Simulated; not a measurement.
# Molecular dynamics, with input and output: CH7OSbSi (part 1 of 3)

The run: molecular dynamics of CH7OSbSi, SMILES O[SiH2][CH2][SbH2]. Method and program: UKS BLYP-d3bjatm/def2-SVP.

The geometry comes from this level: PBE0-D4/def2-TZVP. Figures and captions count atoms from 1; the log counts them from 0 in places.

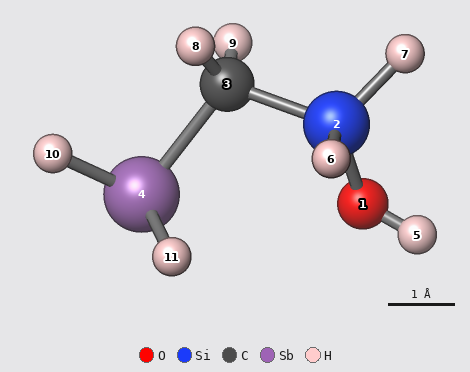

**Figure 1.** The input geometry (ball-and-stick view, seen on its broad side; atoms are numbered from 1 in the order of the input). Sticks mark near contacts.

### The input
```yaml
crystal:
  periodic: [false, false, false]
  atoms:
    - {symbol: O, position_ang: [-1.567252, 1.113231, -0.331392]}
    - {symbol: Si, position_ang: [-0.377472, 0.833285, 0.783538]}
    - {symbol: C, position_ang: [0.176303, -0.904372, 0.482748]}
    - {symbol: Sb, position_ang: [0.356688, -1.301693, -1.651587]}
    - {symbol: H, position_ang: [-1.971495, 1.980589, -0.359014]}
    - {symbol: H, position_ang: [0.760866, 1.775565, 0.592524]}
    - {symbol: H, position_ang: [-0.912617, 1.033315, 2.161845]}
    - {symbol: H, position_ang: [1.143564, -1.086339, 0.953551]}
    - {symbol: H, position_ang: [-0.543909, -1.622694, 0.880014]}
    - {symbol: H, position_ang: [1.882115, -2.070698, -1.500942]}
    - {symbol: H, position_ang: [1.118711, 0.192812, -1.990485]}
basis:
  gaussian: {orbitals: def2-SVP}
magnetization: {spin_polarized: true, initial_magnetization: 0}
hamiltonian: {xc: {name: BLYP}, dispersion: d3bjatm}
md: {timestep: 1 fs, n_steps: 50, ensemble: nvt_nose_hoover, temperature: 1000, initial_velocities: maxwell_boltzmann, seed: 590}
```

Run on 4 threads of Arm Neoverse V2, 23 GiB of memory available, shared host.

Run as:
```bash
dft run in.yaml --threads 4 --pin off --events-out ev --progress --plain --max-ram 10444MiB
```

### What the program printed
```
Functional definition: BLYP
  name "BLYP"
  cite "Becke, Phys. Rev. A 38, 3098 (1988) doi:10.1103/PhysRevA.38.3098"
  cite "Lee, Yang & Parr, Phys. Rev. B 37, 785 (1988) doi:10.1103/PhysRevB.37.785"
  parameter beta = 0.0042
  parameter a = 0.04918
  parameter b = 0.132
  parameter c = 0.2533
  parameter d = 0.349
  exchange = b88_x(beta = beta)
  correlation = lyp_c(a = a, b = b, c = c, d = d)
1219 factors; their error is unknown
mean field evaluation 1: about -17592.4325 eV, gradient 5.6e1 eV
mean field evaluation 2: about -17547.8646 eV, gradient 1.1e2 eV
mean field evaluation 4: about -17605.4212 eV, gradient 1.1e1 eV
mean field evaluation 8: about -17606.0305 eV, gradient 1.4e-1 eV
mean field evaluation 16: about -17605.9803 eV, gradient 2.5e-4 eV
mean field -17605.98026611 eV, -647.0078410174 hartree, gradient 3.7e-5 eV, S^2 0.000000; 0 other end points of the search recorded, 0 dependent functions left out
the calculation of the forces begins
reference -17605.98064591 eV, -647.0078549748 hartree; 29, 29 occupied and 78, 78 virtual orbitals, 1219 factors
md step     0: t =     0.00 fs  T =  1000.0 K  F+E_penalty+E_count = -17606.58441832 eV  E_kin = 1.163340 eV  conserved = -17605.42107833 eV  (30 SCF iters)
these checks for a lower state are left out or cut short: starts, cluster_reference, orbital_swaps, neighbouring_geometries, increment
1219 factors; their error is unknown
mean field -17605.83995105 eV, -647.0026845340 hartree, gradient 1.5e-5 eV, S^2 0.000000; 0 other end points of the search recorded, 0 dependent functions left out
the calculation of the forces begins
reference -17605.84032845 eV, -647.0026984033 hartree; 29, 29 occupied and 78, 78 virtual orbitals, 1219 factors
md step     1: t =     1.00 fs  T =   898.0 K  F+E_penalty+E_count = -17606.44333441 eV  E_kin = 1.044699 eV  conserved = -17605.39863830 eV  (30 SCF iters, 3 dispersion substeps)
[... from here on the SCF iterations and repeated set-up lines of each step are left out, up to the last step ...]
md step     2: t =     2.00 fs  T =   766.2 K  F+E_penalty+E_count = -17606.27527367 eV  E_kin = 0.891384 eV  conserved = -17605.38391417 eV  (31 SCF iters, 3 dispersion substeps)
md step     3: t =     3.00 fs  T =   750.5 K  F+E_penalty+E_count = -17606.27425484 eV  E_kin = 0.873063 eV  conserved = -17605.40127588 eV  (31 SCF iters, 3 dispersion substeps)
md step     4: t =     4.00 fs  T =   715.1 K  F+E_penalty+E_count = -17606.22877510 eV  E_kin = 0.831854 eV  conserved = -17605.39710615 eV  (32 SCF iters, 3 dispersion substeps)
md step     5: t =     5.00 fs  T =   658.4 K  F+E_penalty+E_count = -17606.15566440 eV  E_kin = 0.765951 eV  conserved = -17605.39003767 eV  (32 SCF iters, 3 dispersion substeps)
md step     6: t =     6.00 fs  T =   651.3 K  F+E_penalty+E_count = -17606.14964797 eV  E_kin = 0.757697 eV  conserved = -17605.39246033 eV  (32 SCF iters, 3 dispersion substeps)
md step     7: t =     7.00 fs  T =   672.9 K  F+E_penalty+E_count = -17606.18183490 eV  E_kin = 0.782762 eV  conserved = -17605.39982253 eV  (32 SCF iters, 3 dispersion substeps)
md step     8: t =     8.00 fs  T =   652.4 K  F+E_penalty+E_count = -17606.15895557 eV  E_kin = 0.759010 eV  conserved = -17605.40098659 eV  (32 SCF iters, 3 dispersion substeps)
md step     9: t =     9.00 fs  T =   587.4 K  F+E_penalty+E_count = -17606.07788024 eV  E_kin = 0.683321 eV  conserved = -17605.39592448 eV  (31 SCF iters, 3 dispersion substeps)
md step    10: t =    10.00 fs  T =   550.1 K  F+E_penalty+E_count = -17606.02830582 eV  E_kin = 0.639939 eV  conserved = -17605.39008323 eV  (31 SCF iters, 3 dispersion substeps)
md step    11: t =    11.00 fs  T =   621.2 K  F+E_penalty+E_count = -17606.11392653 eV  E_kin = 0.722681 eV  conserved = -17605.39338549 eV  (33 SCF iters, 3 dispersion substeps)
md step    12: t =    12.00 fs  T =   723.4 K  F+E_penalty+E_count = -17606.25220692 eV  E_kin = 0.841616 eV  conserved = -17605.41327588 eV  (31 SCF iters, 3 dispersion substeps)
md step    13: t =    13.00 fs  T =   661.4 K  F+E_penalty+E_count = -17606.17066136 eV  E_kin = 0.769419 eV  conserved = -17605.40453472 eV  (32 SCF iters, 3 dispersion substeps)
md step    14: t =    14.00 fs  T =   488.2 K  F+E_penalty+E_count = -17605.95239880 eV  E_kin = 0.567982 eV  conserved = -17605.38826053 eV  (30 SCF iters, 3 dispersion substeps)
md step    15: t =    15.00 fs  T =   392.3 K  F+E_penalty+E_count = -17605.83327565 eV  E_kin = 0.456324 eV  conserved = -17605.38126997 eV  (31 SCF iters, 3 dispersion substeps)
md step    16: t =    16.00 fs  T =   468.0 K  F+E_penalty+E_count = -17605.92500800 eV  E_kin = 0.544476 eV  conserved = -17605.38537487 eV  (31 SCF iters, 3 dispersion substeps)
md step    17: t =    17.00 fs  T =   659.3 K  F+E_penalty+E_count = -17606.16170015 eV  E_kin = 0.766996 eV  conserved = -17605.40030556 eV  (31 SCF iters, 3 dispersion substeps)
md step    18: t =    18.00 fs  T =   777.1 K  F+E_penalty+E_count = -17606.31495283 eV  E_kin = 0.904064 eV  conserved = -17605.41751462 eV  (31 SCF iters, 3 dispersion substeps)
md step    19: t =    19.00 fs  T =   664.5 K  F+E_penalty+E_count = -17606.16961361 eV  E_kin = 0.773078 eV  conserved = -17605.40423170 eV  (32 SCF iters, 3 dispersion substeps)
md step    20: t =    20.00 fs  T =   507.2 K  F+E_penalty+E_count = -17605.95686989 eV  E_kin = 0.590057 eV  conserved = -17605.37542558 eV  (32 SCF iters, 3 dispersion substeps)
md step    21: t =    21.00 fs  T =   563.9 K  F+E_penalty+E_count = -17606.04372675 eV  E_kin = 0.656021 eV  conserved = -17605.39721940 eV  (31 SCF iters, 3 dispersion substeps)
md step    22: t =    22.00 fs  T =   655.7 K  F+E_penalty+E_count = -17606.16411905 eV  E_kin = 0.762834 eV  conserved = -17605.41188724 eV  (31 SCF iters, 3 dispersion substeps)
md step    23: t =    23.00 fs  T =   586.7 K  F+E_penalty+E_count = -17606.07275550 eV  E_kin = 0.682582 eV  conserved = -17605.40193873 eV  (32 SCF iters, 3 dispersion substeps)
md step    24: t =    24.00 fs  T =   432.4 K  F+E_penalty+E_count = -17605.87930725 eV  E_kin = 0.503068 eV  conserved = -17605.38900836 eV  (33 SCF iters, 3 dispersion substeps)
md step    25: t =    25.00 fs  T =   343.0 K  F+E_penalty+E_count = -17605.76980107 eV  E_kin = 0.399011 eV  conserved = -17605.38437553 eV  (33 SCF iters, 3 dispersion substeps)
md step    26: t =    26.00 fs  T =   374.5 K  F+E_penalty+E_count = -17605.81225239 eV  E_kin = 0.435666 eV  conserved = -17605.39098542 eV  (33 SCF iters, 3 dispersion substeps)
md step    27: t =    27.00 fs  T =   446.0 K  F+E_penalty+E_count = -17605.90666460 eV  E_kin = 0.518895 eV  conserved = -17605.40316029 eV  (32 SCF iters, 3 dispersion substeps)
md step    28: t =    28.00 fs  T =   455.4 K  F+E_penalty+E_count = -17605.90771942 eV  E_kin = 0.529769 eV  conserved = -17605.39449173 eV  (31 SCF iters, 3 dispersion substeps)
md step    29: t =    29.00 fs  T =   498.8 K  F+E_penalty+E_count = -17605.95200026 eV  E_kin = 0.580247 eV  conserved = -17605.38957555 eV  (33 SCF iters, 3 dispersion substeps)
md step    30: t =    30.00 fs  T =   582.2 K  F+E_penalty+E_count = -17606.07517328 eV  E_kin = 0.677320 eV  conserved = -17605.41719476 eV  (32 SCF iters, 3 dispersion substeps)
md step    31: t =    31.00 fs  T =   487.9 K  F+E_penalty+E_count = -17605.94964032 eV  E_kin = 0.567588 eV  conserved = -17605.40295292 eV  (33 SCF iters, 3 dispersion substeps)
md step    32: t =    32.00 fs  T =   327.5 K  F+E_penalty+E_count = -17605.74045177 eV  E_kin = 0.380951 eV  conserved = -17605.38164079 eV  (32 SCF iters, 3 dispersion substeps)
md step    33: t =    33.00 fs  T =   320.2 K  F+E_penalty+E_count = -17605.73837716 eV  E_kin = 0.372535 eV  conserved = -17605.38902159 eV  (33 SCF iters, 3 dispersion substeps)
md step    34: t =    34.00 fs  T =   419.6 K  F+E_penalty+E_count = -17605.86193842 eV  E_kin = 0.488094 eV  conserved = -17605.39827275 eV  (32 SCF iters, 3 dispersion substeps)
md step    35: t =    35.00 fs  T =   491.7 K  F+E_penalty+E_count = -17605.95042345 eV  E_kin = 0.572021 eV  conserved = -17605.40443544 eV  (33 SCF iters, 3 dispersion substeps)
md step    36: t =    36.00 fs  T =   441.3 K  F+E_penalty+E_count = -17605.89300866 eV  E_kin = 0.513377 eV  conserved = -17605.40736786 eV  (33 SCF iters, 3 dispersion substeps)
md step    37: t =    37.00 fs  T =   293.9 K  F+E_penalty+E_count = -17605.69557133 eV  E_kin = 0.341943 eV  conserved = -17605.38275680 eV  (31 SCF iters, 3 dispersion substeps)
md step    38: t =    38.00 fs  T =   298.3 K  F+E_penalty+E_count = -17605.69960618 eV  E_kin = 0.347074 eV  conserved = -17605.38283653 eV  (31 SCF iters, 3 dispersion substeps)
md step    39: t =    39.00 fs  T =   452.2 K  F+E_penalty+E_count = -17605.90203501 eV  E_kin = 0.526023 eV  conserved = -17605.40787223 eV  (34 SCF iters, 3 dispersion substeps)
md step    40: t =    40.00 fs  T =   497.7 K  F+E_penalty+E_count = -17605.95069659 eV  E_kin = 0.579021 eV  conserved = -17605.40557085 eV  (33 SCF iters, 3 dispersion substeps)
md step    41: t =    41.00 fs  T =   399.8 K  F+E_penalty+E_count = -17605.82811930 eV  E_kin = 0.465145 eV  conserved = -17605.39885150 eV  (33 SCF iters, 3 dispersion substeps)
md step    42: t =    42.00 fs  T =   261.1 K  F+E_penalty+E_count = -17605.65354378 eV  E_kin = 0.303698 eV  conserved = -17605.38723152 eV  (33 SCF iters, 3 dispersion substeps)
md step    43: t =    43.00 fs  T =   242.3 K  F+E_penalty+E_count = -17605.62164804 eV  E_kin = 0.281906 eV  conserved = -17605.37832474 eV  (33 SCF iters, 3 dispersion substeps)
md step    44: t =    44.00 fs  T =   409.0 K  F+E_penalty+E_count = -17605.83616385 eV  E_kin = 0.475817 eV  conserved = -17605.40054355 eV  (33 SCF iters, 3 dispersion substeps)
md step    45: t =    45.00 fs  T =   534.5 K  F+E_penalty+E_count = -17605.99489282 eV  E_kin = 0.621748 eV  conserved = -17605.41574799 eV  (33 SCF iters, 3 dispersion substeps)
md step    46: t =    46.00 fs  T =   493.3 K  F+E_penalty+E_count = -17605.91628972 eV  E_kin = 0.573893 eV  conserved = -17605.38768631 eV  (33 SCF iters, 3 dispersion substeps)
md step    47: t =    47.00 fs  T =   506.4 K  F+E_penalty+E_count = -17605.93368151 eV  E_kin = 0.589076 eV  conserved = -17605.39257565 eV  (33 SCF iters, 3 dispersion substeps)
md step    48: t =    48.00 fs  T =   563.5 K  F+E_penalty+E_count = -17606.00884772 eV  E_kin = 0.655590 eV  conserved = -17605.40416673 eV  (32 SCF iters, 3 dispersion substeps)
md step    49: t =    49.00 fs  T =   537.2 K  F+E_penalty+E_count = -17605.96407729 eV  E_kin = 0.624894 eV  conserved = -17605.39318213 eV  (33 SCF iters, 3 dispersion substeps)
these checks for a lower state are left out or cut short: starts, cluster_reference, orbital_swaps, neighbouring_geometries, increment
1219 factors; their error is unknown
mean field -17605.33824373 eV, -646.9842471302 hartree, gradient 2.1e-5 eV, S^2 0.000000; 0 other end points of the search recorded, 0 dependent functions left out
the calculation of the forces begins
reference -17605.33862141 eV, -646.9842610098 hartree; 29, 29 occupied and 78, 78 virtual orbitals, 1219 factors
1219 factors; their error is unknown
mean field evaluation 416: about -17604.8123 eV, gradient 9.3e0 eV
mean field -17605.33824373 eV, -646.9842471302 hartree, gradient 2.1e-5 eV, S^2 0.000000; 1 other end points of the search recorded, 0 dependent functions left out
the calculation of the forces begins
reference -17605.33862141 eV, -646.9842610098 hartree; 29, 29 occupied and 78, 78 virtual orbitals, 1219 factors
md step    50: t =    50.00 fs  T =   510.5 K  F+E_penalty+E_count = -17605.92317474 eV  E_kin = 0.593896 eV  conserved = -17605.38628390 eV  (33 SCF iters, 3 dispersion substeps)
```

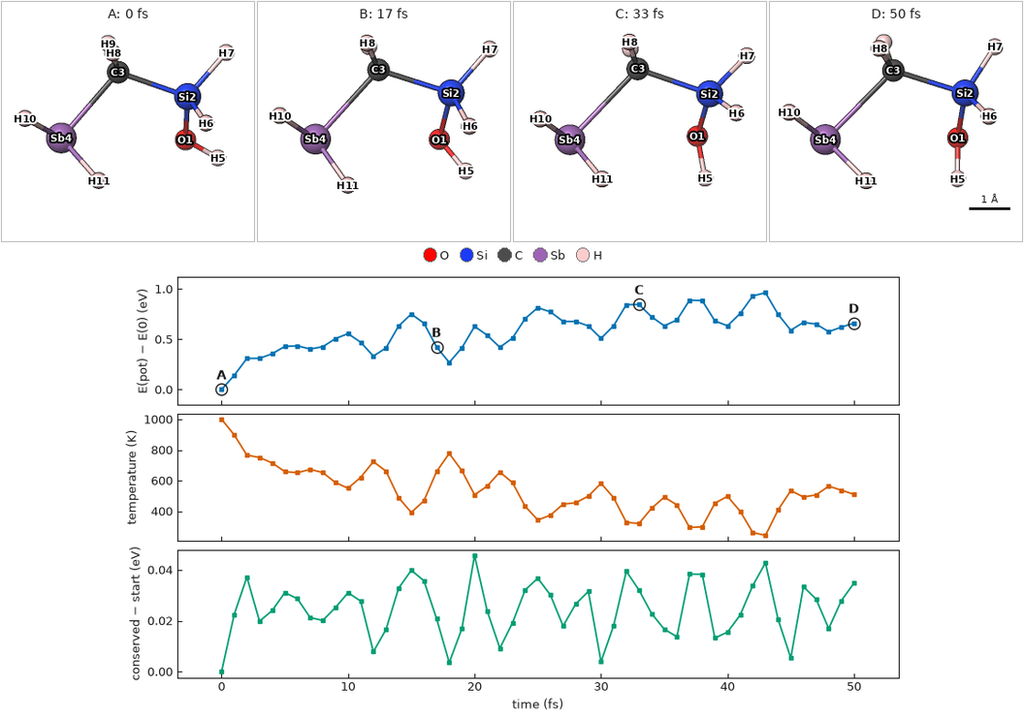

**Figure 2.** Frames of the molecular dynamics (ball-and-stick, seen at a tilt) above the curves, on which the letters mark them. The trajectory kept here has 51 frames over 50 fs. The temperature starts at 1000 K, ranges from 242 to 1000 K and averages 430 K over the second half. The potential energy ends 0.661 eV above its first value. The conserved quantity stays within 0.046 eV. After an unweighted best fit of the last frame on the first, the root-mean-square displacement is 0.34 Å, and H5 has moved furthest (0.86 Å).

```
Total energy: -17605.92355243 eV, -647.0057568281 hartree
Atom 0 at    -1.622237     1.167585    -0.220037 Å, force     0.658082     2.203668    -2.457761 eV/Å
Atom 1 at    -0.436474     0.987883     0.986254 Å, force     0.444046    -0.960081    -1.346613 eV/Å
Atom 2 at     0.164684    -0.766837     0.618341 Å, force    -0.735206    -2.321095     0.130725 eV/Å
Atom 3 at     0.378136    -1.356200    -1.726230 Å, force    -0.792023    -0.509760     1.494481 eV/Å
Atom 4 at    -1.323799     1.733042    -1.070710 Å, force    -0.851487    -1.674866     2.645850 eV/Å
Atom 5 at     0.654511     2.014438     0.921370 Å, force    -0.031847     0.105599     0.004644 eV/Å
Atom 6 at    -1.085501     0.940830     2.287718 Å, force    -0.407444     0.241561     0.678535 eV/Å
Atom 7 at     1.142071    -1.174775     1.029840 Å, force    -0.814487     0.432617    -0.066939 eV/Å
Atom 8 at    -0.739304    -1.498326     0.992530 Å, force     1.921260     1.368417    -0.736827 eV/Å
Atom 9 at     1.893405    -2.216117    -1.424268 Å, force    -0.059104     0.403624    -0.095061 eV/Å
Atom 10 at     1.000147     0.178620    -2.013824 Å, force     0.668209     0.710317    -0.251032 eV/Å
Dipole moment:     0.140316     0.113771    -0.126354 e Å
```

### Trajectory as extended XYZ (Å, eV, eV/Å), 41 of the 51 frames kept, from step=0 to step=50
```
11
Properties=species:S:1:pos:R:3:forces:R:3 step=0 time_fs=0.0 energy=-17606.58442 temperature=1000.0
O    -1.5673    1.1132   -0.3314   -0.4831  -0.5405  -0.7439
Si   -0.3775    0.8333    0.7835    0.4639   0.1744   0.6531
C     0.1763   -0.9044    0.4827    0.0349   0.1555   0.1942
Sb    0.3567   -1.3017   -1.6516   -0.5706  -0.3772  -0.7723
H    -1.9715    1.9806   -0.3590   -0.3494   0.7074  -0.0519
H     0.7609    1.7756    0.5925    0.2443   0.1429  -0.0026
H    -0.9126    1.0333    2.1618   -0.0637   0.0104   0.2833
H     1.1436   -1.0863    0.9536    0.4508  -0.0984   0.2549
H    -0.5439   -1.6227    0.8800   -0.3391  -0.3519   0.1996
H     1.8821   -2.0707   -1.5009    0.3953  -0.1786   0.0462
H     1.1187    0.1928   -1.9905    0.2168   0.3561  -0.0606
11
Properties=species:S:1:pos:R:3:forces:R:3 step=1 time_fs=1.0 energy=-17606.44333 temperature=898.0
O    -1.5674    1.1098   -0.3339    0.8468  -3.4904  -0.3742
Si   -0.3811    0.8412    0.7951    0.6399  -0.0256   0.1646
C     0.1755   -0.8946    0.4868   -0.4614  -1.2100   0.9475
Sb    0.3574   -1.3034   -1.6540   -0.4672   0.1258  -0.8074
H    -1.9164    1.9468   -0.3599   -1.6761   3.7357  -0.2531
H     0.7529    1.7802    0.5663    0.2351   0.1736   0.0573
H    -0.8892    1.0267    2.1669   -0.2070   0.0965   0.5229
H     1.1613   -1.1170    0.9545   -0.2499   0.0690   0.0186
H    -0.5969   -1.6517    0.8932    0.8783   0.8171  -0.4009
H     1.8718   -2.0899   -1.4988    0.4382  -0.1384   0.0520
H     1.1178    0.2347   -2.0227    0.0232  -0.1533   0.0728
```

The run behind this (11 atoms in its input) took 87 s of wall time on 4 threads of Arm Neoverse V2. The machine was shared, and the program was a development build.
